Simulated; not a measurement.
BaTiO$_{3}$

Input file:

```
crystal:
  lattice:
    bravais: cubic
    a: 4.006
  space_group: 221
  atoms:
    - { symbol: Ba, position: [0.5, 0.5, 0.5] }
    - { symbol: Ti, position: [0.0, 0.0, 0.0] }
    - { symbol: O, position: [0.5, 0.0, 0.0] }
basis:
  ecutwfc: 450.0
kpoints:
  mp_grid:
    grid: [5, 5, 5]
hamiltonian:
  xc: pbesol
  pseudopotentials:
    kind: paw
scf:
  occupations:
    method: methfessel_paxton
    width: 0.02
output:
  write_density: true
  volumetric_format: [cube, npy]
  bader: true
  dos:
    de: 0.05
    method:
      smearing:
        sigma: 0.2
    projected: true
  eigenvalues: true
```

Command:

```sh
python batio3.py
```

Below, planes, directions and counts refer to the conventional cell (a = 4.01 Å, b = 4.01 Å, c = 4.01 Å, α = 90.00°, β = 90.00°, γ = 90.00°).

Space group Pm-3m; computed without spin polarisation.

Computed with DFT PBEsol, plane waves, PAW.

> Predict the valence pseudo-density between the atoms.

Ti–O (2.00 Å): ρ at the midpoint is about 0.63 e/Å³.
Ba–O (2.83 Å): ρ at the midpoint is about 0.2 e/Å³.

> Metal or insulator at this level of theory?

It is gapped, with a Kohn–Sham gap of 1.9 eV on the k-point mesh (the band edges may lie off the mesh, which would make the gap smaller).

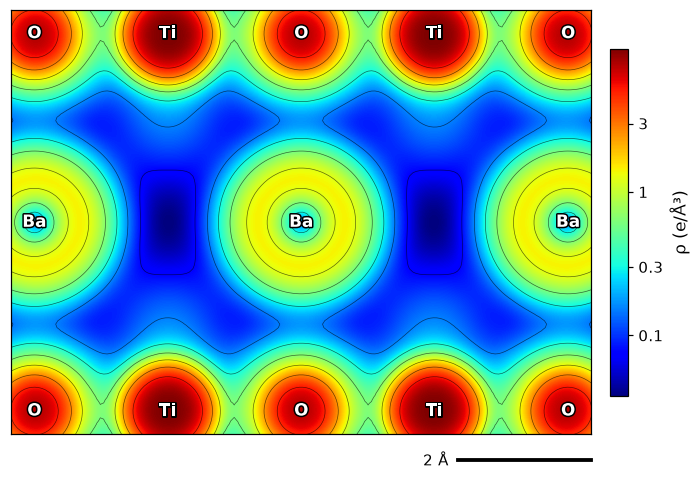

Computed valence pseudo-density on the (101̄) plane of the conventional cell. 

In a PAW calculation such maps are meaningful between the atoms, not at the nuclei.

The run behind this (5 atoms in its input) took 31 s (wall time) on one thread of Arm Neoverse V1. The host was shared, so the time is rough. The program was a development build.
